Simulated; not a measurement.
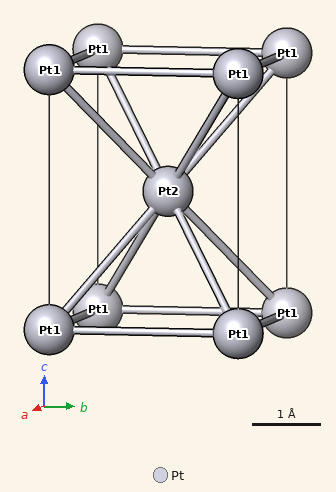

The input geometry (ball-and-stick view of the reduced cell, seen slightly off an axis; atoms are numbered from 1 in the order of the input). Near neighbours in the crystal (not all of them lie inside the picture): Pt has 12 Pt at 2.72 to 2.83 Å.

**Run report: Pt, single-point calculation**

The run: single-point calculation of Pt (2 atoms in the cell). Method and program: DFT, revPBE, plane waves, PAW, no spin polarisation.

The structure derives from a Materials Project entry. Figures and captions count atoms from 1; the log counts them from 0 in places.

Input file
```yaml
crystal:
  lattice:
    - [3.8482931297, 0.0, 0.0012156916]
    - [0.0, 3.8482933217, 0.0]
    - [-1.9234955393, 0.0, 2.0685215792]
  atoms:
    - { symbol: Pt, position: [0.0, 0.0, 0.0] }
    - { symbol: Pt, position: [0.5, 0.5, 0.0] }
basis:
  ecutwfc: "44.1 Ry"
kpoints:
  mp_grid: { grid: [9, 9, 17] }
hamiltonian:
  xc: revpbe
scf:
  occupations: { method: methfessel_paxton, width: 0.005 }
output:
  forces: true
  eigenvalues: true
  stress: true
```

Launch command:
```bash
dft run input.yaml --threads 4 --pin off --max-ram 8192MiB --backend cpu --events-out ev --progress --plain --runs-dir out
```

Log
```
Engine: dft, x86_64-unknown-linux-gnu
Pseudopotentials: kind: paw
Pseudopotential: Pt, paw, valence charge 18, recommended cutoff 420 eV (normal), Pt.paw
Functional definition: revPBE
  parameter kappa = 1.245
  parameter beta = 0.06672455060314922
  exchange = pbe_x(kappa = kappa, mu = beta*pi^2/3)
  correlation = pbe_c(beta = beta)
Crystal: 2 atoms, lattice volume = 30.642 Å³
Basis set: ecut = 600.0110667240353 eV, 1041 PW (Γ), exchange–correlation on 64×64×48 points (8 copies of the dense FFT grid, shifted against one another)
Bands: 22, of which v1, the nominal top of the filled ones, is band 18 counted from 1 (17 counted from 0)
Symmetry: 8 space group operations
Space group: C2/m (ITA 12), of the structure as read, at distance tolerance 3.1e-5 Å
k-points: 385 of 1377
Non-local potential: Pt, projectors of the file, l = 0: 3, l = 1: 2, l = 2: 2, l = 3: 1
PAW form: soft (Blöchl's): semilocal exchange-correlation on the pseudo side does not see the compensation charge
PAW frozen core: Pt, regenerated for the run's functional, and the local potential with it (the file was generated under x = pbe(κ = 0.804, μ = 0.2195149727645171), c = pbe(β = 0.06672455060314922))
PAW one-centre angular grid: Pt, 590 points (default); XC on 64 Gauss nodes
Initial density: superposition of atomic densities (neutral atoms: chi_scale 0, normalization atom), corrected by the library's trained network
Initial wavefunctions: pseudopotential atomic-orbital guess
Functional: x = revpbe(κ = 1.245, μ = 0.2195149727645171), c = pbe(β = 0.06672455060314922)
SCF iter   1: F=—  HF=-25065.573787 eV  |F-HF|=—  |Δ(HF+E_count)|=         —  Δρ=4.49e-3  dr2=2.02e-3  ethr=1.77e-3  ⟨swp⟩=5.3  Hψ=34013  notcnv=0
preconditioner: auto → Kerker (q_TF=auto, 2.803 Å⁻¹)  [metal: Δε(μ)=0.001 eV  Ē_g=9.222 eV  σ=0.005 eV  W_gap=0.20  n_scr=14 (ndim 8)  ℏωp=30.0 eV  f_vac=0.000  D(μ)=6.00/eV (n_scr^D=114)]
SCF iter   2: F=—  HF=-25065.575867 eV  |F-HF|=—  |Δ(HF+E_count)|=   2.08e-3  S|Δr|=    0.00e0  Δρ=2.29e-3  dr2=4.75e-4  ethr=5.60e-6  ⟨swp⟩=2.0  Hψ=16888  notcnv=0  defer=85
SCF iter   3: F=—  HF=-25065.576085 eV  |F-HF|=—  |Δ(HF+E_count)|=   2.18e-4  S|Δr|=    0.00e0  Δρ=2.81e-4  dr2=5.99e-6  ethr=1.32e-6  ⟨swp⟩=2.0  Hψ=13690  notcnv=0  defer=85
SCF iter   4: F=—  HF=-25065.576091 eV  |F-HF|=—  |Δ(HF+E_count)|=   6.43e-6  S|Δr|=    0.00e0  Δρ=3.73e-5  dr2=1.32e-7  ethr=1.66e-8  ⟨swp⟩=2.5  Hψ=14788  notcnv=0  defer=85
SCF iter   5: F=-25065.576092 eV  HF=-25065.576092 eV  |F-HF|=3.85e-9  |Δ(HF+E_count)|=   8.38e-8  S|Δr|=    0.00e0  Δρ=7.23e-6  dr2=6.49e-9  ethr=2.78e-10  ⟨swp⟩=4.5  Hψ=29081  notcnv=0
SCF 1 converged in 5 iterations: F = -25065.576092 eV  dr2 = 6.49e-9
  greatest PAW one-centre occupation: 1.000 electrons in one spin orbital (limit 2), on the Pt atom at site 1 (counted from 0), in its partial waves of l = 0
```

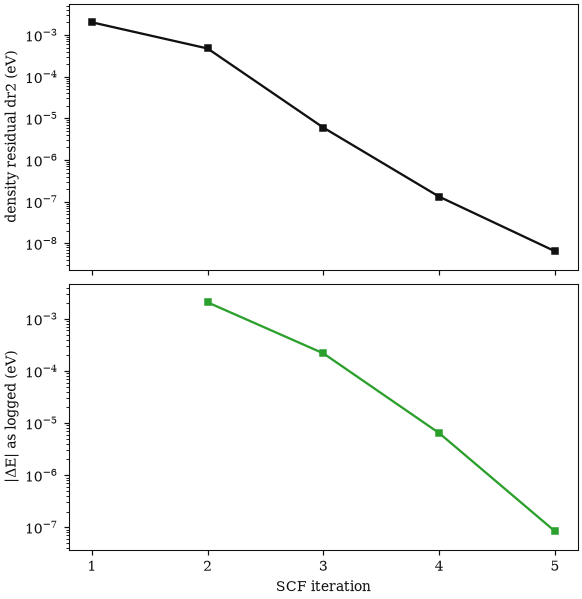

Convergence of the self-consistent field: density residual dr2 and size of the energy change against the SCF iteration. The residual falls at every step.

```
SCF converged after 5 iterations
Stability not checked: this state was not tested for a lower state beside it, because cold or Methfessel-Paxton smearing, or corrected tetrahedra, fill the levels in a way that the test cannot read (fill_not_monotonic; see scf.lower_state_search)
Free energy (F): -25065.576092 eV
Harris-Foulkes:  -25065.576092 eV  (|F-HF|=3.85e-9)
Internal energy: -25065.576081 eV  (E = F + TS)
E sigma→0 (E₀):  -25065.576089 eV
Entropy (-TS):   -0.000011 eV (-0.006 meV/atom)
Fermi energy:    22.940983 eV
--- Per-component energies (eV) ---
  E_band       = -268.945484
  E_kinetic    = 1276.110928
  E_local      = -2965.681891  (includes V_loc(G=0)·N_el)
  E_nonlocal   = 398.638785
  E_hartree    = 1101.842091
  E_xc         = -524.273833
  E_vxc        = -606.070089  (∫ρ·V_xc dr)
  E_paw        = -18927.328347  (= ΣΔE_a)
  E_vpaw       = -575.626690  (= ΣTr[D̂ρ^β])
  E_aug_tail   = 0.000201  (compensation charges beyond the density's cutoff)
  E_ewald      = -5424.829990
  E_core_change = -0.054026  (= ΣΔE_core)
  E_smearing   = -0.000011  (= −TS)
  E_closure    = -0.000000  (closes the sum)
  Σ components = -25065.576092   (vs F -25065.576092, Δ=0.00e0)
--- Forces (eV/Å), atoms counted from 1 ---
  atom   1  Pt    -0.00000000    -0.00000000     0.00000000
  atom   2  Pt     0.00000000    -0.00000000     0.00000000
  max |Σ_I F_I| component: 3.79e-29 eV/Å
--- Stress (GPa, compression-positive) ---
       12.245692      -0.000000      -0.076554
       -0.000000      12.305227       0.000000
       -0.076555       0.000000       2.718563
  P = ⅓ Tr σ = 9.0898 GPa (90.898 kbar)
--- Band table (eV; the first three rows and the last of 385) ---
  k-point 0: bands = ["-75.4463", "-75.4004", "-29.8955", "-29.6948", "-29.6252", "-29.4836", "-29.4567", "-29.4542", "12.9436", "16.0948", "16.5488", "18.7325", "19.5930", "19.5943", "20.8340", "21.8632", "22.8864", "23.0748", "23.8565", "25.2760", "32.3862", "33.7361"]
  k-point 1: bands = ["-75.4452", "-75.4004", "-29.8887", "-29.7017", "-29.6254", "-29.4975", "-29.4612", "-29.4586", "13.1100", "16.2085", "16.6643", "18.6394", "19.6843", "19.6855", "20.7101", "21.9000", "22.3037", "22.6648", "23.8568", "26.1327", "31.9470", "34.0114"]
  k-point 2: bands = ["-75.4420", "-75.4004", "-29.8692", "-29.7216", "-29.6259", "-29.5370", "-29.4739", "-29.4713", "13.5945", "16.5231", "17.0085", "18.3819", "19.9543", "19.9555", "20.3788", "21.0586", "22.0065", "22.0861", "23.8573", "27.6244", "31.3649", "33.4839"]
  k-point 384: bands = ["-75.4169", "-75.4145", "-29.8961", "-29.8818", "-29.5834", "-29.5674", "-29.5046", "-29.4906", "15.9237", "16.1243", "18.7795", "18.8721", "19.7431", "19.7681", "20.8111", "20.8375", "22.4044", "22.7450", "23.5229", "24.5228", "29.3919", "30.5459"]
```

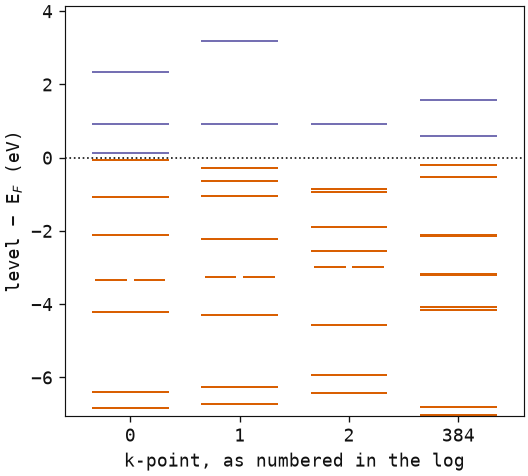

Kohn–Sham levels near the Fermi level (dotted) at the few k-points that the log prints; levels within 0.02 eV of each other stand side by side. The system is metallic on the full mesh.

Results in brief

```csv
quantity,value
outcome,converged
space group (tolerance 0.01 Å),I4/mmm (139)
electrons treated,36
free energy,−25065.5761 eV
Fermi energy,22.941 eV
gap on the k-point mesh,none (metallic)
pressure,9.09 GPa
largest force (length of the vector),under 0.001 eV/Å
hardware,"4 threads of Intel Xeon @ 2.90GHz (Ice Lake), 192 GiB of memory available, shared host"
wall time,4.2 s (CPU time 15 s)
peak memory,0.65 GiB
```

Notes

Settings chosen away from the usual ones: hamiltonian.xc set to revpbe (from pbe); scf.occupations.method set to methfessel_paxton (from gaussian); scf.occupations.width set to 0.005 (from 0.1); basis.ecutwfc set to 44.1 Ry (from 420). Spin–orbit coupling is left out, which matters for Pt.
